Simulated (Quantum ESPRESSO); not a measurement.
# SrMn2As2: spin-resolved density of states

Aim: the densities of states of SrMn2As2 in the lowest state of several starts.

Calculated with Quantum ESPRESSO 7.5; PBE; plane waves with GBRV 1.5 PBE potentials, no spin-orbit coupling.

### 1. Starting point

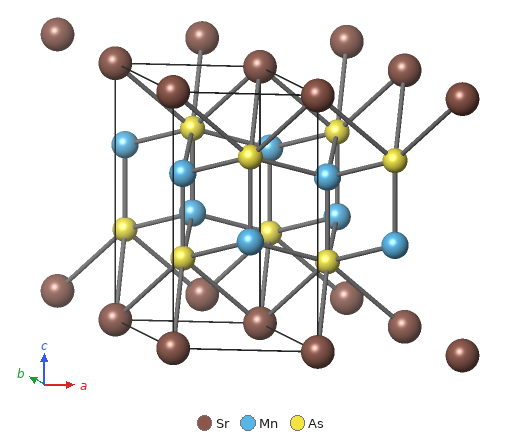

Start, viewed slightly off an axis; strontium brown, manganese blue, arsenic yellow. 2×2×1 cells are drawn. Bonds to atoms that aren't drawn are left out. Some periodic images of atoms are drawn too.

The cell comes from Materials Project 2023-11-01, a database of computed structures, and need not be the stable phase.

### 2. Ground-state run

This state came out lowest in a comparison of starts that is told elsewhere.

File pw.in:

```
&CONTROL
  calculation = 'scf'
  prefix = 'pwscf'
  outdir = './tmp'
  pseudo_dir = './pseudo'
  disk_io = 'low'
  tprnfor = .true.
  tstress = .true.
/
&SYSTEM
  ibrav = 0
  celldm(1) = 8
  nat = 5
  ntyp = 4
  ecutwfc = 40
  ecutrho = 280
  nbnd = 38
  occupations = 'smearing'
  smearing = 'fd'
  degauss = 0.00734986
  nspin = 2
  starting_magnetization(1) = 0
  starting_magnetization(2) = 0.2333
  starting_magnetization(3) = -0.2333
  starting_magnetization(4) = 0
/
&ELECTRONS
  conv_thr = 1d-08
  electron_maxstep = 150
  mixing_beta = 0.3
/
ATOMIC_SPECIES
Sr     87.6200 sr_pbe_v1.uspp.F.UPF
Mn1    54.9380 mn_pbe_v1.5.uspp.F.UPF
Mn2    54.9380 mn_pbe_v1.5.uspp.F.UPF
As     74.9216 as_pbe_v1.uspp.F.UPF
CELL_PARAMETERS alat
   0.9628886845732    0.0000000000000    0.0000000000000
  -0.4814443422984    0.8338860618582    0.0000000000000
   0.0000000000000    0.0000000000000    1.7365324055280
ATOMIC_POSITIONS crystal
Sr      0.0000000000    0.0000000000    0.0000000000
Mn1     0.6666666700    0.3333333300    0.3876830000
Mn2     0.3333333300    0.6666666700    0.6123170000
As      0.6666666700    0.3333333300    0.7179570000
As      0.3333333300    0.6666666700    0.2820430000
K_POINTS automatic
8 8 4 0 0 0
```

Launch:

```bash
$ OMP_NUM_THREADS=1 mpirun -n 4 pw.x -nk 4 -in pw.in > pw.out
```

Output:

```text
Program PWSCF v.7.5 starts

     Message from routine setup:
     using ibrav=0 with symmetry is DISCOURAGED, use correct ibrav instead

     K-points division:     npool     =       4
     Subspace diagonalization in iterative solution of the eigenvalue problem:

     bravais-lattice index     =            0
     lattice parameter (alat)  =       8.0000  a.u.
     unit-cell volume          =     713.8972 (a.u.)^3
     number of atoms/cell      =            5
     number of atomic types    =            4
     number of electrons       =        50.00
     number of Kohn-Sham states=           38
     kinetic-energy cutoff     =      40.0000  Ry
     charge density cutoff     =     280.0000  Ry
     scf convergence threshold =      1.0E-08
     mixing beta               =       0.3000
     number of iterations used =            8  plain     mixing
     Exchange-correlation= SLA  PW   PBE  PBE
                           (   1   4   3   4   0   0   0)

     celldm(1)=   8.000000  celldm(2)=   0.000000  celldm(3)=   0.000000
     celldm(4)=   0.000000  celldm(5)=   0.000000  celldm(6)=   0.000000

     crystal axes: (cart. coord. in units of alat)
               a(1) = (   0.962889   0.000000   0.000000 )
               a(2) = (  -0.481444   0.833886   0.000000 )
               a(3) = (   0.000000   0.000000   1.736532 )

     reciprocal axes: (cart. coord. in units 2 pi/alat)
               b(1) = (  1.038542  0.599602 -0.000000 )
               b(2) = (  0.000000  1.199205  0.000000 )
               b(3) = (  0.000000 -0.000000  0.575860 )

     PseudoPot. # 1 for Sr read from file:
     sr_pbe_v1.uspp.F.UPF
     Pseudo is Ultrasoft + core correction, Zval = 10.0

     PseudoPot. # 2 for Mn read from file:
     mn_pbe_v1.5.uspp.F.UPF
     Pseudo is Ultrasoft + core correction, Zval = 15.0

     PseudoPot. # 3 for Mn read from file:
     mn_pbe_v1.5.uspp.F.UPF
     Pseudo is Ultrasoft + core correction, Zval = 15.0

     PseudoPot. # 4 for As read from file:
     as_pbe_v1.uspp.F.UPF
     Pseudo is Ultrasoft + core correction, Zval =  5.0

     atomic species   valence    mass     pseudopotential
     Sr               10.00    87.62000     Sr( 1.00)
     Mn1              15.00    54.93800     Mn( 1.00)
     Mn2              15.00    54.93800     Mn( 1.00)
     As                5.00    74.92160     As( 1.00)

     Starting magnetic structure
     atomic species   magnetization
     Sr              0.000
     Mn1             0.233
     Mn2            -0.233
     As              0.000

      6 Sym. Ops. (no inversion) found

   Cartesian axes

     site n.     atom                  positions (alat units)
         1        Sr     tau(   1) = (   0.0000000   0.0000000   0.0000000  )
         2        Mn1    tau(   2) = (   0.4814443   0.2779620   0.6732241  )
         3        Mn2    tau(   3) = (  -0.0000000   0.5559240   1.0633083  )
         4        As     tau(   4) = (   0.4814443   0.2779620   1.2467556  )
         5        As     tau(   5) = (  -0.0000000   0.5559240   0.4897768  )

     number of k points=    35  Fermi-Dirac smearing, width (Ry)=  0.0073
                       cart. coord. in units 2pi/alat
        k(    1) = (   0.0000000   0.0000000   0.0000000), wk =   0.0039062
        k(    2) = (   0.0000000   0.0000000   0.1439651), wk =   0.0078125
        k(    3) = (   0.0000000   0.0000000  -0.2879301), wk =   0.0039062
        k(    4) = (   0.0000000   0.1499006   0.0000000), wk =   0.0234375
        k(    5) = (   0.0000000   0.1499006   0.1439651), wk =   0.0234375
        [... 30 further k-points ...]

     Dense  grid:    56575 G-vectors     FFT dimensions: (  45,  45,  75)

     Smooth grid:    24427 G-vectors     FFT dimensions: (  32,  32,  60)

     Check: negative core charge=   -0.000020
     Generating pointlists ...
     new r_m :   0.3056 (alat units)  2.4450 (a.u.) for type    1
     new r_m :   0.2366 (alat units)  1.8927 (a.u.) for type    2
     new r_m :   0.2366 (alat units)  1.8927 (a.u.) for type    3
     new r_m :   0.2366 (alat units)  1.8927 (a.u.) for type    4

     Initial potential from superposition of free atoms

     starting charge      48.9657, renormalised to      50.0000

     negative rho (up, down):  3.229E-02 3.229E-02
     Starting wfcs are   47 randomized atomic wfcs

     Self-consistent Calculation

     iteration #  1     ecut=    40.00 Ry     beta= 0.30
     Davidson diagonalization with overlap
     ethr =  1.00E-02,  avg # of iterations =  2.7

     negative rho (up, down):  3.207E-02 3.207E-02

     total energy              =    -573.01776686 Ry
     estimated scf accuracy    <       1.37748957 Ry

     total magnetization       =     0.00 Bohr mag/cell
     absolute magnetization    =     7.03 Bohr mag/cell

     iteration #  2     ecut=    40.00 Ry     beta= 0.30
     Davidson diagonalization with overlap
     ethr =  2.75E-03,  avg # of iterations =  2.0

     negative rho (up, down):  3.206E-02 3.206E-02

     total energy              =    -573.14156603 Ry
     estimated scf accuracy    <       0.88773729 Ry

     total magnetization       =    -0.00 Bohr mag/cell
     absolute magnetization    =     6.56 Bohr mag/cell

     [... further iterations left out ...]

     iteration # 14     ecut=    40.00 Ry     beta= 0.30
     Davidson diagonalization with overlap
     ethr =  1.49E-10,  avg # of iterations =  2.1

     negative rho (up, down):  3.280E-02 3.280E-02

     total energy              =    -573.31187226 Ry
     estimated scf accuracy    <       0.00000002 Ry

     total magnetization       =    -0.00 Bohr mag/cell
     absolute magnetization    =     7.70 Bohr mag/cell

     iteration # 15     ecut=    40.00 Ry     beta= 0.30
     Davidson diagonalization with overlap
     ethr =  4.20E-11,  avg # of iterations =  2.2

     negative rho (up, down):  3.280E-02 3.280E-02

     Magnetic moment per site  (integrated on atomic sphere of radius R)
     atom   1 (R=0.306)  charge=  8.1398  magn= -0.0000
     atom   2 (R=0.237)  charge= 13.0746  magn=  3.3286
     atom   3 (R=0.237)  charge= 13.0747  magn= -3.3286
     atom   4 (R=0.237)  charge=  2.7291  magn=  0.0184
     atom   5 (R=0.237)  charge=  2.7291  magn= -0.0184

     End of self-consistent calculation

     [... lines left out ...]
     the Fermi energy is     9.8949 ev

!    total energy              =    -573.31187227 Ry
     estimated scf accuracy    <          1.6E-09 Ry
     smearing contrib. (-TS)   =      -0.00524170 Ry
     internal energy E=F+TS    =    -573.30663056 Ry

     The total energy is F=E-TS. E is the sum of the following terms:
     one-electron contribution =    -358.44337098 Ry
     hartree contribution      =     196.34965718 Ry
     xc contribution           =    -134.96974690 Ry
     ewald contribution        =    -276.24316987 Ry

     total magnetization       =     0.00 Bohr mag/cell
     absolute magnetization    =     7.70 Bohr mag/cell

     convergence has been achieved in  15 iterations

     negative rho (up, down):  3.280E-02 3.280E-02

     Forces acting on atoms (cartesian axes, Ry/au):

     atom    1 type  1   force =     0.00000000    0.00000000    0.00000105
     atom    2 type  2   force =     0.00000000    0.00000000    0.00826101
     atom    3 type  3   force =     0.00000000   -0.00000000   -0.00826276
     atom    4 type  4   force =     0.00000000    0.00000000    0.01188853
     atom    5 type  4   force =     0.00000000    0.00000000   -0.01188783

     Total force =     0.020474     Total SCF correction =     0.000158

     Computing stress (Cartesian axis) and pressure

     negative rho (up, down):  3.280E-02 3.280E-02
          total   stress  (Ry/bohr**3)                   (kbar)     P=       36.89
   0.00033737   0.00000000   0.00000000           49.63        0.00        0.00
   0.00000000   0.00033737  -0.00000000            0.00       49.63       -0.00
   0.00000000   0.00000000   0.00007758            0.00        0.00       11.41

=------------------------------------------------------------------------------=
   JOB DONE.
=------------------------------------------------------------------------------=
```

Run time: 64 s. Hardware: 4 MPI ranks of Arm Neoverse V1, shared host; peak memory 0.66 GiB; 4.3 min of CPU time.

Spin moment in the atom's sphere by atom:

```csv
atom,spin moment in the atom's sphere (μB)
Sr1,0.00
Mn2,3.33
Mn3,-3.33
As4,0.02
As5,-0.02
```

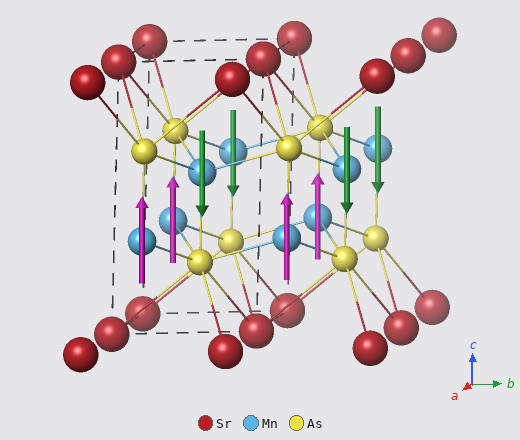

Spin moment in the atom's sphere as arrows, the longest 3.33 μB. Up and down stand for the sign. Arrows give size and sign along the axis of quantisation, drawn up and down the page. The two directions have two colours. Bonds to atoms that aren't drawn are left out. 2×2×1 cells are drawn. Some periodic images of atoms are drawn too.

This step gave:

```
smearing term TS       : 0.07132 eV
pressure               : 3.689 GPa
magnetization          : 0 μB
absolute magnetization : 7.696 μB
final state            : antiferromagnetic
```

### 3. Post-processing

File projwfc.in:

```
&PROJWFC
  prefix = 'pwscf'
  outdir = './tmp'
  filpdos = 'pdos'
  ngauss = 0
  degauss = 0.01
  DeltaE = 0.05
  Emin = 0.89
  Emax = 14.89
/
```

Launch:

```bash
$ OMP_NUM_THREADS=1 mpirun -n 4 projwfc.x -nk 4 -in projwfc.in > projwfc.out
```

Output:

```text
[banner, memory and clock lines left out]
Program PROJWFC v.7.5 starts

     [... lines left out ...]
     IMPORTANT: XC functional enforced from input :
     Exchange-correlation= PBE
                           (   1   4   3   4   0   0   0)
     Any further DFT definition will be discarded
     Please, verify this is what you really want

     G-vector sticks info

     Check: negative core charge=   -0.000020

     negative rho (up, down):  3.280E-02 3.280E-02

     Gaussian broadening (read from input): ngauss,degauss=   0    0.010000

     Calling projwave ....

  Problem Sizes
  natomwfc =           47
  nbnd     =           38
  nkstot   =           70
  npwx     =         3088
  nkb      =           90

     Atomic states used for projection
     (read from pseudopotential files):

     state #   1: atom   1 (Sr ), wfc  1 (l=0 m= 1)
     state #   2: atom   1 (Sr ), wfc  2 (l=1 m= 1)
     state #   3: atom   1 (Sr ), wfc  2 (l=1 m= 2)
     state #   4: atom   1 (Sr ), wfc  2 (l=1 m= 3)
     state #   5: atom   1 (Sr ), wfc  3 (l=2 m= 1)
     state #   6: atom   1 (Sr ), wfc  3 (l=2 m= 2)
     state #   7: atom   1 (Sr ), wfc  3 (l=2 m= 3)
     state #   8: atom   1 (Sr ), wfc  3 (l=2 m= 4)
     state #   9: atom   1 (Sr ), wfc  3 (l=2 m= 5)
     state #  10: atom   1 (Sr ), wfc  4 (l=0 m= 1)
     state #  11: atom   1 (Sr ), wfc  5 (l=1 m= 1)
     state #  12: atom   1 (Sr ), wfc  5 (l=1 m= 2)
     state #  13: atom   1 (Sr ), wfc  5 (l=1 m= 3)
     state #  14: atom   2 (Mn1), wfc  1 (l=0 m= 1)
     state #  15: atom   2 (Mn1), wfc  2 (l=1 m= 1)
     state #  16: atom   2 (Mn1), wfc  2 (l=1 m= 2)
     state #  17: atom   2 (Mn1), wfc  2 (l=1 m= 3)
     state #  18: atom   2 (Mn1), wfc  3 (l=0 m= 1)
     state #  19: atom   2 (Mn1), wfc  4 (l=2 m= 1)
     state #  20: atom   2 (Mn1), wfc  4 (l=2 m= 2)
     state #  21: atom   2 (Mn1), wfc  4 (l=2 m= 3)
     state #  22: atom   2 (Mn1), wfc  4 (l=2 m= 4)
     state #  23: atom   2 (Mn1), wfc  4 (l=2 m= 5)
     state #  24: atom   2 (Mn1), wfc  5 (l=1 m= 1)
     state #  25: atom   2 (Mn1), wfc  5 (l=1 m= 2)
     state #  26: atom   2 (Mn1), wfc  5 (l=1 m= 3)
     state #  27: atom   3 (Mn2), wfc  1 (l=0 m= 1)
     state #  28: atom   3 (Mn2), wfc  2 (l=1 m= 1)
     state #  29: atom   3 (Mn2), wfc  2 (l=1 m= 2)
     state #  30: atom   3 (Mn2), wfc  2 (l=1 m= 3)
     state #  31: atom   3 (Mn2), wfc  3 (l=0 m= 1)
     state #  32: atom   3 (Mn2), wfc  4 (l=2 m= 1)
     state #  33: atom   3 (Mn2), wfc  4 (l=2 m= 2)
     state #  34: atom   3 (Mn2), wfc  4 (l=2 m= 3)
     state #  35: atom   3 (Mn2), wfc  4 (l=2 m= 4)
     state #  36: atom   3 (Mn2), wfc  4 (l=2 m= 5)
     state #  37: atom   3 (Mn2), wfc  5 (l=1 m= 1)
     state #  38: atom   3 (Mn2), wfc  5 (l=1 m= 2)
     state #  39: atom   3 (Mn2), wfc  5 (l=1 m= 3)
     state #  40: atom   4 (As ), wfc  1 (l=0 m= 1)
     state #  41: atom   4 (As ), wfc  2 (l=1 m= 1)
     state #  42: atom   4 (As ), wfc  2 (l=1 m= 2)
     state #  43: atom   4 (As ), wfc  2 (l=1 m= 3)
     state #  44: atom   5 (As ), wfc  1 (l=0 m= 1)
     state #  45: atom   5 (As ), wfc  2 (l=1 m= 1)
     state #  46: atom   5 (As ), wfc  2 (l=1 m= 2)
     state #  47: atom   5 (As ), wfc  2 (l=1 m= 3)

 [... projections of the bands left out ...]

Lowdin Charges:

     Atom #   1: total charge =  10.2688, s =  2.1475, p =  6.6522, d =  1.4692,
                 spin up      =   5.1344, s =  1.0737,
                 spin up      =   5.1344, p =  3.3261, pz=  1.1047, px=  1.1107, py=  1.1107,
                 spin up      =   5.1344, d =  0.7346, dz2=  0.1087, dxz=  0.1734, dyz=  0.1734, dx2-y2=  0.1395, dxy=  0.1395,
                 spin down    =   5.1344, s =  1.0737,
                 spin down    =   5.1344, p =  3.3261, pz=  1.1047, px=  1.1107, py=  1.1107,
                 spin down    =   5.1344, d =  0.7346, dz2=  0.1087, dxz=  0.1734, dyz=  0.1734, dx2-y2=  0.1395, dxy=  0.1395,
                 polarization =  -0.0000, s = -0.0000, p = -0.0000, d = -0.0000,
     Atom #   2: total charge =  15.2080, s =  2.3769, p =  7.2175, d =  5.6136,
                 spin up      =   9.5179, s =  1.2234,
                 spin up      =   9.5179, p =  3.6865, pz=  1.2289, px=  1.2288, py=  1.2288,
                 spin up      =   9.5179, d =  4.6080, dz2=  0.9234, dxz=  0.9036, dyz=  0.9036, dx2-y2=  0.9387, dxy=  0.9387,
                 spin down    =   5.6901, s =  1.1535,
                 spin down    =   5.6901, p =  3.5311, pz=  1.1903, px=  1.1704, py=  1.1704,
                 spin down    =   5.6901, d =  1.0055, dz2=  0.2529, dxz=  0.2341, dyz=  0.2341, dx2-y2=  0.1422, dxy=  0.1422,
                 polarization =   3.8278, s =  0.0699, p =  0.1554, d =  3.6025,
     Atom #   3: total charge =  15.2080, s =  2.3769, p =  7.2175, d =  5.6136,
                 spin up      =   5.6901, s =  1.1535,
                 spin up      =   5.6901, p =  3.5311, pz=  1.1903, px=  1.1704, py=  1.1704,
                 spin up      =   5.6901, d =  1.0055, dz2=  0.2529, dxz=  0.2341, dyz=  0.2341, dx2-y2=  0.1422, dxy=  0.1422,
                 spin down    =   9.5179, s =  1.2234,
                 spin down    =   9.5179, p =  3.6865, pz=  1.2289, px=  1.2288, py=  1.2288,
                 spin down    =   9.5179, d =  4.6080, dz2=  0.9234, dxz=  0.9036, dyz=  0.9036, dx2-y2=  0.9387, dxy=  0.9387,
                 polarization =  -3.8278, s = -0.0699, p = -0.1554, d = -3.6025,
     Atom #   4: total charge =   4.6195, s =  1.2223, p =  3.3972, d =  0.0000,
                 spin up      =   2.3428, s =  0.6125,
                 spin up      =   2.3428, p =  1.7303, pz=  0.5456, px=  0.5924, py=  0.5924,
                 spin up      =   2.3428, d =  0.0000, dz2=  0.0000, dxz=  0.0000, dyz=  0.0000, dx2-y2=  0.0000, dxy=  0.0000,
                 spin down    =   2.2767, s =  0.6098,
                 spin down    =   2.2767, p =  1.6669, pz=  0.5974, px=  0.5348, py=  0.5348,
                 spin down    =   2.2767, d =  0.0000, dz2=  0.0000, dxz=  0.0000, dyz=  0.0000, dx2-y2=  0.0000, dxy=  0.0000,
                 polarization =   0.0661, s =  0.0026, p =  0.0634, d =  0.0000,
     Atom #   5: total charge =   4.6195, s =  1.2223, p =  3.3972, d =  0.0000,
                 spin up      =   2.2767, s =  0.6098,
                 spin up      =   2.2767, p =  1.6669, pz=  0.5974, px=  0.5348, py=  0.5348,
                 spin up      =   2.2767, d =  0.0000, dz2=  0.0000, dxz=  0.0000, dyz=  0.0000, dx2-y2=  0.0000, dxy=  0.0000,
                 spin down    =   2.3428, s =  0.6125,
                 spin down    =   2.3428, p =  1.7303, pz=  0.5456, px=  0.5924, py=  0.5924,
                 spin down    =   2.3428, d =  0.0000, dz2=  0.0000, dxz=  0.0000, dyz=  0.0000, dx2-y2=  0.0000, dxy=  0.0000,
                 polarization =  -0.0661, s = -0.0026, p = -0.0634, d =  0.0000,
     Spilling Parameter:   0.0015
```

Elapsed: 2.9 s, on 4 MPI ranks; peak memory 0.29 GiB.

The density of states has structure finer than the step of the table below, so its rows give means over 1 eV, whole bins alone (the curve runs from -9.00 to 5.05 eV). Peaks (eV: height): up -3.6: 4.79, -3.0: 3.81, -2.1: 4.3, 1.0: 4.53; down -3.6: 4.79, -3.1: 3.82, -2.1: 4.3, 1.0: 4.53; Sr1 p up = Sr1 p down -4.6: 0.122, -3.6: 0.0684, 3.6: 0.149, 4.8: 0.0963; Mn2 d up = Mn3 d down -3.6: 2.27, -3.0: 1.82, -2.1: 2.13, -1.2: 1.32; Mn2 d down = Mn3 d up -2.0: 0.539, -1.2: 0.525, 1.0: 3.14, 1.9: 1.42.

Gaussian broadening of 0.136 eV on the SCF mesh. Table of density of states by energy, zero at the Fermi level; means over each step; values in states/eV/cell:

```csv
energy (eV),up,down,Sr1 p up = Sr1 p down,Mn2 d up = Mn3 d down,Mn2 d down = Mn3 d up,As4 p up,As4 p down
-6,1.2e-5,1.2e-5,0,0,0,0,4.0e-6
-5,1.46,1.46,0.0416,0.216,0.0445,0.263,0.390
-4,2.12,2.12,0.0367,0.874,0.0758,0.347,0.441
-3,2.66,2.66,0.0347,1.29,0.134,0.539,0.304
-2,2.68,2.68,0.0286,1.41,0.270,0.444,0.138
-1,1.71,1.71,0.0171,0.690,0.306,0.0920,0.289
0,1.19,1.19,0.0138,0.135,0.647,0.0114,0.0983
1,2.82,2.82,0.0211,0.130,1.92,0.0614,0.149
2,1.45,1.45,0.0141,0.0576,0.804,0.122,0.0718
3,1.30,1.30,0.0455,0.0353,0.268,0.0939,0.0791
4,1.69,1.69,0.0772,0.0259,0.142,0.0871,0.0825
```

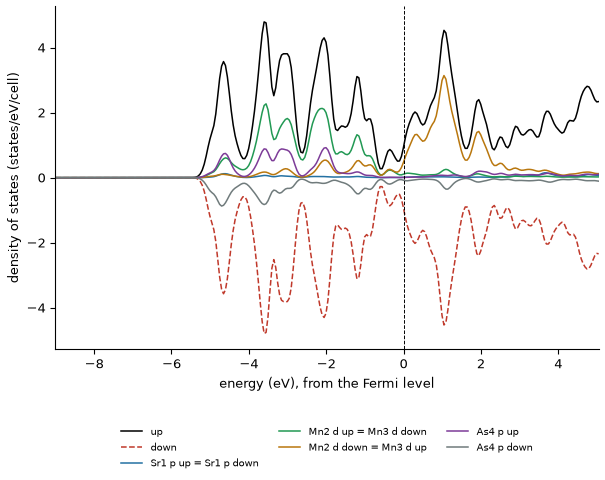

Density of states against energy. Down spins are drawn negative.

### 4. Summary of results

```
state                      : antiferromagnetic
largest moment in a sphere : 3.33 μB
```

**Reading.** Distinct peaks of the density of states (up) stand at -4.65, -3.60, -3.00, -2.05 and 1.05 eV; the one at -3.60 eV is strongest. These are Kohn–Sham states without spin–orbit coupling, on the mesh of the self-consistent run. The moments are opposed on like sites, so the totals of the two spins are equal and the projections on single atoms show the splitting. Energies are free energies at an electronic temperature of 1160 K, which lowers moments and differences where the moments are itinerant.

[Logs and program files are shortened in this print: banners, set-up blocks, solver, clock and traceback lines can be left out without a mark of their own.]

[Logs are printed without paths, hosts, clocks, repeated set-up lines and the standing remarks that a program may print on its own settings, such as how far it seeks lower states.]

[Hosts, paths, dates, database ids (printed as entryN), source tags and the programs' standing remarks are cut or masked in the printed files.]

[Where a cell is said to come from a database of computed structures, the database is the Materials Project.]
